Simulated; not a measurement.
## MoS₂: single-point calculation

The run: single-point calculation of MoS₂ (P6₃/mmc, 6 atoms in the cell). Method and program: DFT, PBE, plane waves, PAW, spin-polarised.

The structure derives from an entry of the Crystallography Open Database.

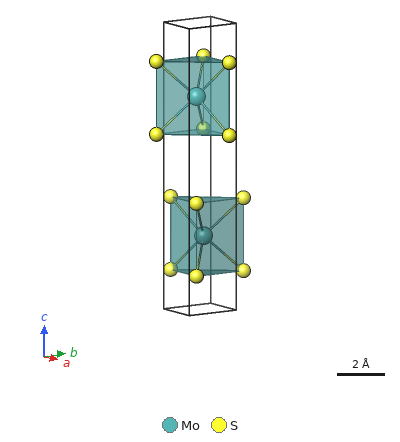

Figure 1. The structure (polyhedral view of the cell of the calculation, seen at an oblique angle; polyhedra are completed across the faces of the cell). An atom can appear more than once, as a periodic image.

## Input file
```yaml
crystal:
  lattice:
    - [3.158615618973, 4.99622533249e-11, 0.0]
    - [-1.57930780953, 2.735441366796, 0.0]
    - [0.0, 0.0, 12.31358112489]
  atoms:
    - { symbol: Mo, position: [0.3333333333333, 0.6666666666667, 0.25], spin: 2.0 }
    - { symbol: Mo, position: [0.6666666666667, 0.3333333333333, 0.75], spin: 2.0 }
    - { symbol: S, position: [0.3333333333333, 0.6666666666667, 0.622917030395] }
    - { symbol: S, position: [0.6666666666667, 0.3333333333333, 0.122917030395] }
    - { symbol: S, position: [0.3333333333333, 0.6666666666667, 0.877082969605] }
    - { symbol: S, position: [0.6666666666667, 0.3333333333333, 0.377082969605] }
basis:
  ecutwfc: 420
  ecutrho_ratio: 4
kpoints:
  mp_grid: { grid: [8, 8, 2] }
hamiltonian:
  xc: pbe
  pseudopotentials: { kind: paw, source: dft }
scf:
  occupations: { method: gaussian, width: 0.05 }
output:
  forces: true
  stress: true
magnetization:
  spin_polarized: true
```

Hardware: 4 threads of Arm Neoverse V1, 24 GiB of memory available, shared host.

Run as:
```bash
dft run input.yaml --threads 4 --pin off --max-ram 8192MiB --backend cpu --events-out ev --progress --plain --runs-dir out
```

## The program's output
```
Warning: basis.ecutwfc = 420 eV is below the records' recommended 510 eV, and the density's cutoff is lower with it unless basis.ecutrho_ratio is high enough to keep the records' density cutoff: compare with a run at a higher cutoff
Warning: basis.ecutrho_ratio = 4 (ecutrho = 1680 eV) is below the records' recommended 2550 eV
Engine: dft, aarch64-unknown-linux-gnu
Pseudopotentials: kind: paw
Pseudopotential: Mo, paw, valence charge 14, recommended cutoff 500 eV (normal), Mo.paw
Pseudopotential: S, paw, valence charge 6, recommended cutoff 510 eV (normal), S.paw
Functional definition: PBE
  parameter kappa = 0.804
  parameter beta = 0.06672455060314922
  exchange = pbe_x(kappa = kappa, mu = beta*pi^2/3)
  correlation = pbe_c(beta = beta)
Crystal: 6 atoms, lattice volume = 106.392 Å³
Basis set: ecut = 420 eV, 2057 PW (Γ), exchange–correlation on 48×48×180 points (8 copies of the dense FFT grid, shifted against one another)
Bands: 34, of which v1, the nominal top of the filled ones, is band 26 counted from 1 (25 counted from 0)
Symmetry: 24 space group operations
Space group: P63/mmc (ITA 194), of the structure as read, at distance tolerance 4.7e-5 Å
Magnetic group: BNS 194.263 (UNI 1493), of the structure as read, at distance tolerance 4.7e-5 Å
k-points: 20 of 128
Non-local potential: Mo, projectors of the file, l = 0: 3, l = 1: 3, l = 2: 2, l = 3: 2
Non-local potential: S, projectors of the file, l = 0: 2, l = 1: 2, l = 2: 2
PAW form: soft (Blöchl's): semilocal exchange-correlation on the pseudo side does not see the compensation charge
PAW one-centre angular grid: Mo, 590 points (default); XC on 64 Gauss nodes
PAW one-centre angular grid: S, 110 points (default); XC on 64 Gauss nodes
Initial density: superposition of atomic densities (chi_scale 0.1, normalization cell)
Starting moments: Σ|m| = 4 μB on 2 of 6 sites
Initial wavefunctions: pseudopotential atomic-orbital guess
Functional: x = pbe(κ = 0.804, μ = 0.2195149727645171), c = pbe(β = 0.06672455060314922)
SCF iter   1: F=—  HF=-13527.483283 eV  |F-HF|=—  |Δ(HF+E_count)|=         —  Δρ=6.72e-2 (↑6.72e-2 ↓3.25e-2)  dr2=6.68e0  dr2_m=1.48e0  M=0.000 μB ∫|m|=0.626 μB  β_m=0.30  ethr=3.10e-3  ⟨swp⟩=8.5  Hψ=6639  notcnv=0
Mixer restart at iter 1: flushing history
preconditioner: auto → Resta (q_TF=auto, 2.421 Å⁻¹)  ε∞=7.6  [insulator: Δε(μ)=0.578 eV  Ē_g=8.439 eV  σ=0.050 eV  W_gap=1.00  n_scr=26 (ndim 8)  ℏωp=21.6 eV  f_vac=0.002  D(μ)=0.00/eV (n_scr^D=0)  ε∞_Penn≈7.6]
spin=Collinear: Resta preconditioning applied to the charge; magnetization (m = ρ↑ − ρ↓) channel mixes plain (no charge-response kernel on spin).
SCF iter   2: F=—  HF=-13527.384921 eV  |F-HF|=—  |Δ(HF+E_count)|=   9.84e-2  Δρ=4.42e-2 (↑4.42e-2 ↓2.42e-2)  dr2=2.28e0  dr2_m=7.57e-1  M=0.000 μB ∫|m|=0.483 μB  β_m=0.54  ethr=3.10e-3  ⟨swp⟩=3.2  Hψ=2722  notcnv=0  defer=92
SCF iter   3: F=—  HF=-13527.021774 eV  |F-HF|=—  |Δ(HF+E_count)|=   3.63e-1  Δρ=8.21e-3 (↑8.21e-3 ↓8.06e-3)  dr2=1.12e-1  dr2_m=3.85e-2  M=0.000 μB ∫|m|=0.186 μB  β_m=0.73  ethr=3.10e-3  ⟨swp⟩=2.9  Hψ=2578  notcnv=0  defer=92
SCF iter   4: F=—  HF=-13527.017980 eV  |F-HF|=—  |Δ(HF+E_count)|=   3.79e-3  Δρ=1.14e-3 (↑1.12e-3 ↓1.14e-3)  dr2=8.10e-3  dr2_m=4.30e-4  M=0.000 μB ∫|m|=0.042 μB  β_m=0.87  ethr=2.16e-4  ⟨swp⟩=2.9  Hψ=2464  notcnv=0  defer=96
SCF iter   5: F=—  HF=-13527.019097 eV  |F-HF|=—  |Δ(HF+E_count)|=   1.12e-3  Δρ=3.86e-4 (↑3.86e-4 ↓3.03e-4)  dr2=7.72e-4  dr2_m=1.36e-5  M=0.000 μB ∫|m|=0.007 μB  β_m=0.93  ethr=1.56e-5  ⟨swp⟩=2.1  Hψ=1854  notcnv=0  defer=96
SCF iter   6: F=—  HF=-13527.019709 eV  |F-HF|=—  |Δ(HF+E_count)|=   6.12e-4  Δρ=1.14e-4 (↑9.44e-5 ↓1.14e-4)  dr2=4.64e-5  dr2_m=1.84e-6  M=0.000 μB ∫|m|=0.002 μB  β_m=0.97  ethr=1.48e-6  ⟨swp⟩=2.0  Hψ=1986  notcnv=0  defer=96
SCF iter   7: F=—  HF=-13527.019765 eV  |F-HF|=—  |Δ(HF+E_count)|=   5.63e-5  Δρ=2.44e-5 (↑2.44e-5 ↓1.58e-5)  dr2=1.65e-6  dr2_m=1.10e-7  M=0.000 μB ∫|m|=0.001 μB  β_m=0.98  ethr=8.93e-8  ⟨swp⟩=2.0  Hψ=2077  notcnv=0  defer=96
SCF iter   8: F=—  HF=-13527.019770 eV  |F-HF|=—  |Δ(HF+E_count)|=   4.33e-6  Δρ=4.75e-6 (↑4.27e-6 ↓4.75e-6)  dr2=7.34e-8  dr2_m=1.91e-9  M=0.000 μB ∫|m|=0.000 μB  β_m=0.99  ethr=3.17e-9  ⟨swp⟩=2.3  Hψ=2303  notcnv=0  defer=96
SCF iter   9: F=—  HF=-13527.019770 eV  |F-HF|=—  |Δ(HF+E_count)|=   1.28e-7  Δρ=6.36e-7 (↑6.36e-7 ↓5.65e-7)  dr2=1.76e-9  dr2_m=1.45e-11  M=0.000 μB ∫|m|=0.000 μB  β_m=1.00  ethr=1.41e-10  ⟨swp⟩=2.1  Hψ=2280  notcnv=0  defer=96
SCF iter  10: F=-13527.019770 eV  HF=-13527.019770 eV  |F-HF|=6.15e-10  |Δ(HF+E_count)|=   2.68e-9  Δρ=3.64e-7 (↑2.43e-7 ↓3.64e-7)  dr2=7.73e-10  dr2_m=4.42e-12  M=0.000 μB ∫|m|=0.000 μB  ethr=3.38e-12  ⟨swp⟩=1.0  Hψ=3598  notcnv=0
SCF 1 converged in 10 iterations: F = -13527.019770 eV  dr2 = 7.73e-10
  greatest PAW one-centre occupation: 0.986 electrons in one spin orbital (limit 2), on the Mo atom at site 1 (counted from 0), in its partial waves of l = 0
```

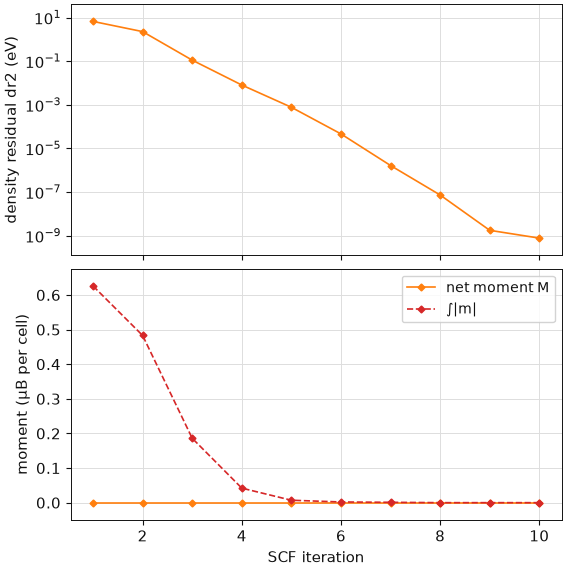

Figure 2. Convergence of the self-consistent field: density residual dr2 and magnetic moment against the SCF iteration. The residual falls at every step. The net moment stays at 0.0 μB per cell, and ∫|m| falls to zero.

```
WARN: the starting moments were not kept: the SCF closed with an absolute magnetisation of 4.1e-6 μB, where they sum to 4 μB in size (2 sites). That is at most 0.1 of that sum. Measured as dr2_m measures the in/out step, that magnetisation stands 1.0e-12 eV from none, at or under the dr2_threshold of 1.0e-7 eV: it is no larger than a step whose dr2_m would equal this threshold. The system may hold no moment; this SCF shows only that its start led to no more than that. To try another start: raise the starting moments (crystal.atoms[].spin, magnetization.per_species, magnetization.initial_magnetization, or on a non-collinear deck that types none of these the spinor_matrix: blocks that start its atoms; where the total moment is fixed, keep their sum and leave initial_magnetization as it is; typed ones take the place of any that the run laid by itself, positive ones on a crystal's lanthanoids without a Hubbard term where scf.initial_density.shell_occupations: [] is typed) or, if the notice of its spin-set hold's release reads "site moments contracting" or "site moments show no strong build", lengthen the hold (scf.mixing.spin_hold: { on: { confirm: 4 } }). Each may lead to a state that holds a moment. A second SCF, from the converged charge density, with the starting moments and any scf.initial_density.shell_occupations laid on it anew, would have followed, and was not run: the deck does not ask for one (magnetization.retry_lost_moments is false, the default). To let it run, set magnetization.retry_lost_moments: true and run the deck again, where that key's refused combinations let it; where memory then withholds it, that run's warning says so.
SCF converged after 10 iterations
Magnetization: 0.0000 μB (26.0000 up, 26.0000 down)
Absolute magnetization: 0.0000 μB (∫|ρ↑−ρ↓|, with the PAW one-centre terms)
Spin contamination: 0.0000 ħ² per cell (⟨S²⟩ above its minimum at these occupations)
Per-site moments (μB) at R_I (Å): [(7.664817553239455e-7, 0.9912334636637384), (7.664817552504092e-7, 0.9912334636637384), (-4.2132321098307116e-7, 0.9912334636637384), (-4.213232109218649e-7, 0.9912334636637384), (-4.213232109316951e-7, 0.9912334636637384), (-4.213232108818534e-7, 0.9912334636637384)]
Free energy (F): -13527.019770 eV
Harris-Foulkes:  -13527.019770 eV  (|F-HF|=6.15e-10)
Internal energy: -13527.019770 eV  (E = F + TS)
E sigma→0 (E₀):  -13527.019770 eV
Fermi energy:    11.531322 eV
--- Per-component energies (eV) ---
  E_band       = -305.095545
  E_kinetic    = 1534.451778
  E_local      = -4415.238534  (includes V_loc(G=0)·N_el)
  E_nonlocal   = 674.294297
  E_hartree    = 1501.857995
  E_xc         = -1014.987579
  E_vxc        = -928.241325  (∫ρ·V_xc dr)
  E_paw        = -8539.800775  (= ΣΔE_a)
  E_vpaw       = -174.074893  (= ΣTr[D̂ρ^β])
  E_aug_tail   = -0.001343  (compensation charges beyond the density's cutoff)
  E_ewald      = -3267.595610
  E_smearing   = -0.000000  (= −TS)
  E_closure    = -0.000000  (closes the sum)
  Σ components = -13527.019770   (vs F -13527.019770, Δ=0.00e0)
--- Forces (eV/Å), atoms counted from 1 ---
  atom   1  Mo    -0.00000000    -0.00000000    -0.00000000
  atom   2  Mo     0.00000000     0.00000000     0.00000000
  atom   3  S      0.00000000     0.00000000    -0.00725608
  atom   4  S     -0.00000000    -0.00000000    -0.00725608
  atom   5  S      0.00000000     0.00000000     0.00725608
  atom   6  S      0.00000000    -0.00000000     0.00725608
  max |Σ_I F_I| component: 5.55e-17 eV/Å
--- Stress (GPa, compression-positive) ---
        3.044721       0.000000      -0.000000
        0.000000       3.044721       0.000000
       -0.000000       0.000000       3.036004
  P = ⅓ Tr σ = 3.0418 GPa (30.418 kbar)
```

## Key numbers

- outcome: converged
- space group (tolerance 0.01 Å): P6₃/mmc (194)
- electrons treated: 52
- free energy: −13527.0198 eV
- Fermi energy: 11.531 eV
- net moment of the cell: 0.00 μB
- integrated absolute moment: 0.00 μB
- pressure: 3.04 GPa
- largest force (length of the vector): 0.007 eV/Å
- wall time: 3.4 s (CPU time 11 s)
- peak memory: 0.47 GiB

## Remarks

Settings chosen away from the usual ones: hamiltonian.pseudopotentials = {"kind": "paw", "source": "dft"}. The program warns: the cutoff is below the recommended one; some starting moments were not kept.
